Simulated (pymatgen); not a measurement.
# Site occupancy in a powder pattern: Te for S in MnS₂

Hauerite (MnS₂) in the cubic space group Pa3̄, a = 6.097 Å. Kinematic patterns for Cu Kα₁ radiation (1.5406 Å), with 5 %, 20 % and 40 % of the S atoms replaced at random by Te. Each pattern is scaled to its strongest line.

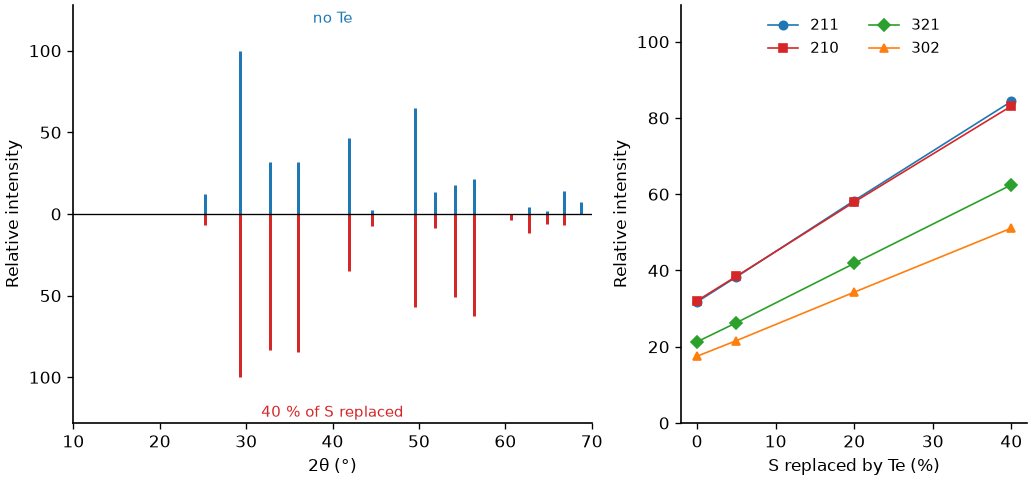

(211) at 36.05° changes most, from 32 % of the strongest line to 84 %. Te has 52 electrons, S 16, so the site scatters X-rays more strongly, and lines in which it adds to or cancels the other atoms grow or fade. The cell was kept fixed, so the lines stay where they are; in a real solid solution the lattice constants would change too and shift them.

Unless a measurement is named, the values are calculated.

Run times and hardware (pymatgen, X-ray powder pattern, MnS2): 4 runs, 1.3 to 1.4 s each, on 1 thread of Arm Neoverse V2, shared host.
